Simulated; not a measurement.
Run report: C2H7ClOSi, molecular dynamics (part 1 of 2)

- system: C2H7ClOSi
- method: RKS PBE-d3bjatm/6-31G*

The geometry comes from this level: PBE0-D4/def2-TZVP.

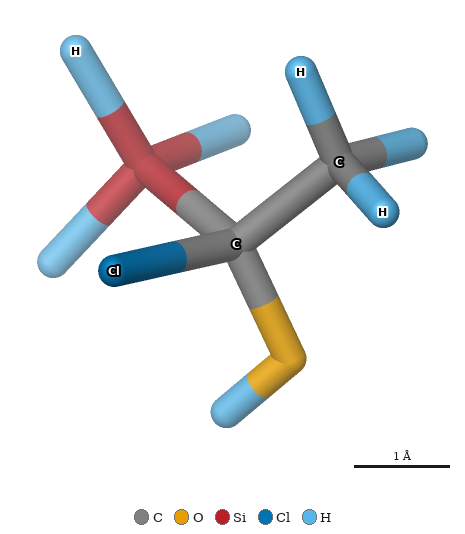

Figure 1. The structure as given in the input (stick view, seen at a tilt). Bond lengths as drawn: C–C 1.51 Å, C–Cl 1.85 Å, C–H 1.09 Å, C–O 1.39 Å, C–Si 1.91 Å, H–O 0.96 Å and H–Si 1.48 to 1.49 Å.

The input
```yaml
crystal:
  periodic: [false, false, false]
  atoms:
    - {symbol: C, position_ang: [-1.142113, 0.974086, -0.078483]}
    - {symbol: C, position_ang: [0.164999, 0.285145, -0.372754]}
    - {symbol: O, position_ang: [0.125970, -0.148235, -1.689291]}
    - {symbol: Si, position_ang: [0.628387, -1.102176, 0.854122]}
    - {symbol: Cl, position_ang: [1.521233, 1.523359, -0.171129]}
    - {symbol: H, position_ang: [-1.148136, 1.384202, 0.931036]}
    - {symbol: H, position_ang: [-1.957185, 0.252992, -0.178237]}
    - {symbol: H, position_ang: [-1.301396, 1.783915, -0.793295]}
    - {symbol: H, position_ang: [0.944516, -0.609966, -1.899263]}
    - {symbol: H, position_ang: [1.886251, -1.719312, 0.358274]}
    - {symbol: H, position_ang: [-0.453580, -2.123432, 0.853143]}
    - {symbol: H, position_ang: [0.807954, -0.555677, 2.219878]}
basis:
  gaussian: {orbitals: "6-31G*"}
hamiltonian: {xc: {name: PBE}, dispersion: d3bjatm}
md: {timestep: 0.5 fs, n_steps: 50, ensemble: nvt_langevin, temperature: 300, initial_velocities: maxwell_boltzmann, friction: 0.01, seed: 317}
```

Machine: 4 threads of Arm Neoverse V1, 23 GiB of memory available, shared host.

Launched with:
```bash
dft run in.yaml --threads 4 --pin off --events-out ev --progress --plain --max-ram 10444MiB
```

What the program printed
```
Functional definition: PBE
  name "PBE"
  cite "Perdew, Burke & Ernzerhof, Phys. Rev. Lett. 77, 3865 (1996) doi:10.1103/PhysRevLett.77.3865"
  parent pbe
  parameter kappa = 0.804
  parameter beta = 0.06672455060314922
  exchange = pbe_x(kappa = kappa, mu = beta*pi^2/3)
  correlation = pbe_c(beta = beta)
1214 factors; their error is unknown
mean field evaluation 1: about -24612.6563 eV, gradient 5.7e1 eV
mean field evaluation 2: about -24595.7657 eV, gradient 1.0e2 eV
mean field evaluation 4: about -24619.6254 eV, gradient 6.0e0 eV
mean field evaluation 8: about -24619.7064 eV, gradient 1.6e-1 eV
mean field evaluation 16: about -24619.6214 eV, gradient 3.3e-4 eV
mean field -24619.62136283 eV, -904.7543973051 hartree, gradient 5.5e-5 eV, S^2 0.000000; 0 other end points of the search recorded, 0 dependent functions left out
the calculation of the forces begins
reference -24619.62139456 eV, -904.7543984712 hartree; 29, 29 occupied and 68, 68 virtual orbitals, 1214 factors
md step     0: t =     0.00 fs  T =   275.0 K  F+E_penalty+E_count = -24619.91913356 eV  E_kin = 0.426558 eV  (29 SCF iters)
these checks for a lower state are left out or cut short: starts, cluster_reference, orbital_swaps, neighbouring_geometries, increment
1214 factors; their error is unknown
mean field -24619.61330775 eV, -904.7541012866 hartree, gradient 2.6e-5 eV, S^2 0.000000; 0 other end points of the search recorded, 0 dependent functions left out
the calculation of the forces begins
reference -24619.61333949 eV, -904.7541024531 hartree; 29, 29 occupied and 68, 68 virtual orbitals, 1214 factors
md step     1: t =     0.50 fs  T =   276.3 K  F+E_penalty+E_count = -24619.91106613 eV  E_kin = 0.428516 eV  (32 SCF iters)
[... from here on the SCF iterations and repeated set-up lines of each step are left out, up to the last step ...]
md step     2: t =     1.00 fs  T =   256.5 K  F+E_penalty+E_count = -24619.89406865 eV  E_kin = 0.397911 eV  (31 SCF iters)
md step     3: t =     1.50 fs  T =   237.1 K  F+E_penalty+E_count = -24619.87432140 eV  E_kin = 0.367732 eV  (32 SCF iters)
md step     4: t =     2.00 fs  T =   209.3 K  F+E_penalty+E_count = -24619.85604089 eV  E_kin = 0.324652 eV  (31 SCF iters)
md step     5: t =     2.50 fs  T =   199.0 K  F+E_penalty+E_count = -24619.83901109 eV  E_kin = 0.308626 eV  (33 SCF iters)
md step     6: t =     3.00 fs  T =   181.8 K  F+E_penalty+E_count = -24619.82415948 eV  E_kin = 0.282036 eV  (33 SCF iters)
md step     7: t =     3.50 fs  T =   172.5 K  F+E_penalty+E_count = -24619.81105478 eV  E_kin = 0.267510 eV  (33 SCF iters)
md step     8: t =     4.00 fs  T =   182.5 K  F+E_penalty+E_count = -24619.79796813 eV  E_kin = 0.283084 eV  (33 SCF iters)
md step     9: t =     4.50 fs  T =   174.0 K  F+E_penalty+E_count = -24619.78827975 eV  E_kin = 0.269855 eV  (33 SCF iters)
md step    10: t =     5.00 fs  T =   178.3 K  F+E_penalty+E_count = -24619.78424463 eV  E_kin = 0.276614 eV  (33 SCF iters)
md step    11: t =     5.50 fs  T =   174.5 K  F+E_penalty+E_count = -24619.78501090 eV  E_kin = 0.270710 eV  (33 SCF iters)
md step    12: t =     6.00 fs  T =   166.0 K  F+E_penalty+E_count = -24619.78962752 eV  E_kin = 0.257426 eV  (33 SCF iters)
md step    13: t =     6.50 fs  T =   169.3 K  F+E_penalty+E_count = -24619.79527774 eV  E_kin = 0.262554 eV  (32 SCF iters)
md step    14: t =     7.00 fs  T =   169.7 K  F+E_penalty+E_count = -24619.80075085 eV  E_kin = 0.263211 eV  (33 SCF iters)
md step    15: t =     7.50 fs  T =   175.1 K  F+E_penalty+E_count = -24619.80347263 eV  E_kin = 0.271651 eV  (33 SCF iters)
md step    16: t =     8.00 fs  T =   169.6 K  F+E_penalty+E_count = -24619.79843927 eV  E_kin = 0.263111 eV  (32 SCF iters)
md step    17: t =     8.50 fs  T =   147.2 K  F+E_penalty+E_count = -24619.78447850 eV  E_kin = 0.228303 eV  (30 SCF iters)
md step    18: t =     9.00 fs  T =   134.2 K  F+E_penalty+E_count = -24619.76598472 eV  E_kin = 0.208168 eV  (32 SCF iters)
md step    19: t =     9.50 fs  T =   120.6 K  F+E_penalty+E_count = -24619.74750302 eV  E_kin = 0.186998 eV  (33 SCF iters)
md step    20: t =    10.00 fs  T =   113.9 K  F+E_penalty+E_count = -24619.73550564 eV  E_kin = 0.176703 eV  (32 SCF iters)
md step    21: t =    10.50 fs  T =   109.2 K  F+E_penalty+E_count = -24619.73577811 eV  E_kin = 0.169391 eV  (33 SCF iters)
md step    22: t =    11.00 fs  T =   113.0 K  F+E_penalty+E_count = -24619.74647106 eV  E_kin = 0.175305 eV  (32 SCF iters)
md step    23: t =    11.50 fs  T =   119.3 K  F+E_penalty+E_count = -24619.76145119 eV  E_kin = 0.185048 eV  (32 SCF iters)
md step    24: t =    12.00 fs  T =   126.9 K  F+E_penalty+E_count = -24619.77479485 eV  E_kin = 0.196835 eV  (32 SCF iters)
md step    25: t =    12.50 fs  T =   143.1 K  F+E_penalty+E_count = -24619.78389655 eV  E_kin = 0.221992 eV  (32 SCF iters)
md step    26: t =    13.00 fs  T =   152.7 K  F+E_penalty+E_count = -24619.78815434 eV  E_kin = 0.236807 eV  (33 SCF iters)
md step    27: t =    13.50 fs  T =   158.8 K  F+E_penalty+E_count = -24619.78820152 eV  E_kin = 0.246276 eV  (33 SCF iters)
md step    28: t =    14.00 fs  T =   148.0 K  F+E_penalty+E_count = -24619.78646802 eV  E_kin = 0.229609 eV  (32 SCF iters)
md step    29: t =    14.50 fs  T =   150.9 K  F+E_penalty+E_count = -24619.78410419 eV  E_kin = 0.234117 eV  (32 SCF iters)
md step    30: t =    15.00 fs  T =   151.4 K  F+E_penalty+E_count = -24619.78308022 eV  E_kin = 0.234832 eV  (32 SCF iters)
md step    31: t =    15.50 fs  T =   148.7 K  F+E_penalty+E_count = -24619.78451922 eV  E_kin = 0.230692 eV  (33 SCF iters)
md step    32: t =    16.00 fs  T =   152.8 K  F+E_penalty+E_count = -24619.78691549 eV  E_kin = 0.237036 eV  (33 SCF iters)
md step    33: t =    16.50 fs  T =   144.6 K  F+E_penalty+E_count = -24619.78902967 eV  E_kin = 0.224324 eV  (33 SCF iters)
md step    34: t =    17.00 fs  T =   142.7 K  F+E_penalty+E_count = -24619.78962771 eV  E_kin = 0.221273 eV  (32 SCF iters)
md step    35: t =    17.50 fs  T =   132.8 K  F+E_penalty+E_count = -24619.78676281 eV  E_kin = 0.206043 eV  (33 SCF iters)
md step    36: t =    18.00 fs  T =   128.9 K  F+E_penalty+E_count = -24619.77904263 eV  E_kin = 0.199969 eV  (30 SCF iters)
md step    37: t =    18.50 fs  T =   120.4 K  F+E_penalty+E_count = -24619.76695056 eV  E_kin = 0.186824 eV  (32 SCF iters)
md step    38: t =    19.00 fs  T =   106.8 K  F+E_penalty+E_count = -24619.75375492 eV  E_kin = 0.165705 eV  (33 SCF iters)
md step    39: t =    19.50 fs  T =   104.3 K  F+E_penalty+E_count = -24619.74557319 eV  E_kin = 0.161802 eV  (33 SCF iters)
md step    40: t =    20.00 fs  T =   110.0 K  F+E_penalty+E_count = -24619.74541048 eV  E_kin = 0.170678 eV  (33 SCF iters)
md step    41: t =    20.50 fs  T =   112.2 K  F+E_penalty+E_count = -24619.75173462 eV  E_kin = 0.174074 eV  (33 SCF iters)
md step    42: t =    21.00 fs  T =   127.3 K  F+E_penalty+E_count = -24619.76144954 eV  E_kin = 0.197439 eV  (33 SCF iters)
md step    43: t =    21.50 fs  T =   121.0 K  F+E_penalty+E_count = -24619.76812146 eV  E_kin = 0.187660 eV  (33 SCF iters)
md step    44: t =    22.00 fs  T =   117.9 K  F+E_penalty+E_count = -24619.76614743 eV  E_kin = 0.182854 eV  (33 SCF iters)
md step    45: t =    22.50 fs  T =   101.2 K  F+E_penalty+E_count = -24619.75544908 eV  E_kin = 0.156936 eV  (33 SCF iters)
md step    46: t =    23.00 fs  T =    93.3 K  F+E_penalty+E_count = -24619.74020312 eV  E_kin = 0.144738 eV  (32 SCF iters)
md step    47: t =    23.50 fs  T =    90.6 K  F+E_penalty+E_count = -24619.72429491 eV  E_kin = 0.140514 eV  (33 SCF iters)
md step    48: t =    24.00 fs  T =    79.3 K  F+E_penalty+E_count = -24619.71184726 eV  E_kin = 0.123024 eV  (33 SCF iters)
md step    49: t =    24.50 fs  T =    82.3 K  F+E_penalty+E_count = -24619.70660202 eV  E_kin = 0.127714 eV  (32 SCF iters)
these checks for a lower state are left out or cut short: starts, cluster_reference, orbital_swaps, neighbouring_geometries, increment
1214 factors; their error is unknown
mean field -24619.41657205 eV, -904.7468713828 hartree, gradient 8.0e-6 eV, S^2 0.000000; 0 other end points of the search recorded, 0 dependent functions left out
the calculation of the forces begins
reference -24619.41660399 eV, -904.7468725567 hartree; 29, 29 occupied and 68, 68 virtual orbitals, 1214 factors
1214 factors; their error is unknown
mean field evaluation 416: about -24618.3335 eV, gradient 2.3e1 eV
mean field -24619.41657205 eV, -904.7468713828 hartree, gradient 2.2e-5 eV, S^2 0.000000; 1 other end points of the search recorded, 0 dependent functions left out
the calculation of the forces begins
reference -24619.41660399 eV, -904.7468725567 hartree; 29, 29 occupied and 68, 68 virtual orbitals, 1214 factors
md step    50: t =    25.00 fs  T =    80.9 K  F+E_penalty+E_count = -24619.70748838 eV  E_kin = 0.125508 eV  (30 SCF iters)
```

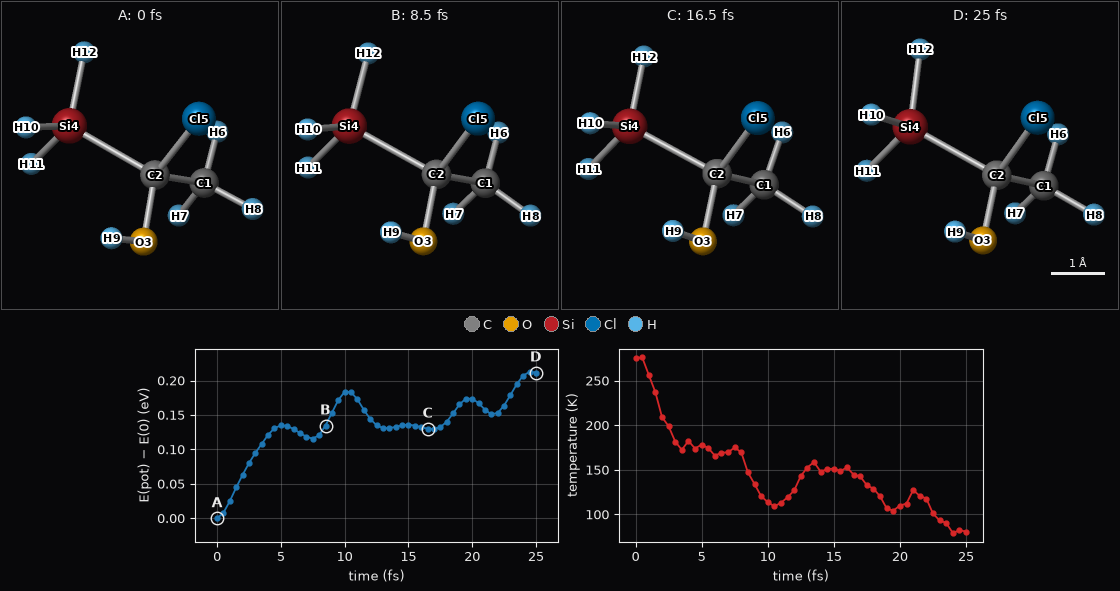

Figure 2. Frames of the molecular dynamics (ball-and-stick, seen at a tilt) above the curves, on which the letters mark them. The trajectory kept here has 51 frames over 25 fs. The temperature starts at 275 K, ranges from 79 to 276 K and averages 123 K over the second half. The potential energy ends 0.212 eV above its first value. After an unweighted best fit of the last frame on the first, the root-mean-square displacement is 0.12 Å, and Cl5 has moved furthest (0.24 Å).

```
Total energy: -24619.70752032 eV, -904.7575635347 hartree
Atom 0 at    -1.300294     0.896544    -0.087166 Å, force     0.530776     0.981008    -0.289747 eV/Å
Atom 1 at     0.090693     0.301011    -0.354146 Å, force     0.327209    -0.306949    -0.265520 eV/Å
Atom 2 at     0.171737    -0.141259    -1.680118 Å, force     0.403825    -0.197689    -0.306675 eV/Å
Atom 3 at     0.609240    -1.102775     0.824366 Å, force     0.378388    -0.115865     1.405249 eV/Å
Atom 4 at     1.580754     1.539213    -0.154925 Å, force    -0.691880     0.156959     0.229588 eV/Å
Atom 5 at    -1.353552     1.313136     0.933623 Å, force     0.231642     0.142308    -0.096234 eV/Å
Atom 6 at    -2.080760     0.116800    -0.102700 Å, force     0.151112    -0.114036    -0.427125 eV/Å
Atom 7 at    -1.523207     1.723930    -0.829290 Å, force     0.061282    -0.785367     0.552155 eV/Å
Atom 8 at     1.109942    -0.466708    -1.844188 Å, force    -0.986330     0.331949     0.260496 eV/Å
Atom 9 at     2.020850    -1.534723     0.538857 Å, force    -0.181743    -0.087418    -0.369815 eV/Å
Atom 10 at    -0.366697    -2.251790     0.650205 Å, force     0.186441     0.195984     0.093206 eV/Å
Atom 11 at     0.741605    -0.657442     2.309713 Å, force    -0.410723    -0.200885    -0.785578 eV/Å
Dipole moment:    -0.244932    -0.259881    -0.009205 e Å
```

Trajectory as extended XYZ (Å, eV, eV/Å), 17 of the 51 frames kept, from step=0 to step=50
```
12
Properties=species:S:1:pos:R:3:forces:R:3 step=0 time_fs=0.0 energy=-24619.91913 temperature=275.0
C    -1.1421    0.9741   -0.0785   -0.0579  -0.0218   0.0113
C     0.1650    0.2851   -0.3728   -0.0267  -0.2688   0.1270
O     0.1260   -0.1482   -1.6893   -0.8926   0.2191  -0.4246
Si    0.6284   -1.1022    0.8541   -0.0501  -0.0192   0.0491
Cl    1.5212    1.5234   -0.1711    0.5653   0.5479   0.0897
H    -1.1481    1.3842    0.9310   -0.0183   0.1409   0.3293
H    -1.9572    0.2530   -0.1782   -0.2804  -0.2206  -0.0306
H    -1.3014    1.7839   -0.7933   -0.0698   0.2708  -0.2412
H     0.9445   -0.6100   -1.8993    0.7473  -0.3890  -0.1080
H     1.8863   -1.7193    0.3583    0.2005  -0.1219  -0.0710
H    -0.4536   -2.1234    0.8531   -0.1633  -0.1948   0.0097
H     0.8080   -0.5557    2.2199    0.0462   0.0575   0.2594
12
Properties=species:S:1:pos:R:3:forces:R:3 step=3 time_fs=1.5 energy=-24619.87432 temperature=237.1
C    -1.1517    0.9743   -0.0738   -0.6145  -0.1285  -0.8640
C     0.1592    0.2920   -0.3714    0.0605  -0.2999   0.0833
O     0.1333   -0.1476   -1.6905   -1.2868   0.4828  -0.1986
Si    0.6272   -1.1025    0.8558    0.3286  -0.3919  -0.9836
Cl    1.5260    1.5228   -0.1722    0.5056   0.5526   0.1133
H    -1.1793    1.3721    0.9356    0.0171   0.2768   0.3965
H    -1.9538    0.2145   -0.1802    0.0573   0.1447   0.0580
H    -1.3572    1.7761   -0.8262    0.1714  -0.2555   0.4034
H     0.9515   -0.6033   -1.8781    1.0916  -0.5881  -0.2140
H     1.9200   -1.7170    0.3316   -0.3293   0.1432   0.2052
H    -0.4445   -2.1289    0.8368   -0.1990  -0.2599  -0.0034
H     0.7581   -0.5630    2.1873    0.1974   0.3237   1.0039
12
Properties=species:S:1:pos:R:3:forces:R:3 step=6 time_fs=3.0 energy=-24619.82416 temperature=181.8
C    -1.1615    0.9753   -0.0705   -0.9562  -0.1514  -1.0741
C     0.1526    0.2974   -0.3694    0.1852  -0.2903   0.0446
O     0.1382   -0.1462   -1.6915   -0.4493   0.0412  -0.2640
Si    0.6274   -1.1027    0.8562    0.4521  -0.6272  -1.4814
Cl    1.5310    1.5227   -0.1737    0.4446   0.5436   0.1385
H    -1.2147    1.3640    0.9497    0.0967   0.2415   0.1038
H    -1.9460    0.1840   -0.1780    0.1795   0.3560   0.0807
H    -1.4040    1.7697   -0.8465    0.3573  -0.5471   0.7990
H     0.9801   -0.6095   -1.8617    0.1881  -0.0894  -0.0360
H     1.9433   -1.7171    0.3082   -0.6529   0.3158   0.4033
H    -0.4416   -2.1391    0.8211   -0.1192  -0.2072  -0.0130
H     0.7115   -0.5654    2.1777    0.2740   0.4145   1.2986
```

The run behind this (12 atoms in its input) took 66 s (wall time) on 4 threads of Arm Neoverse V1. The machine was shared, so the time is rough. The program was a development build.
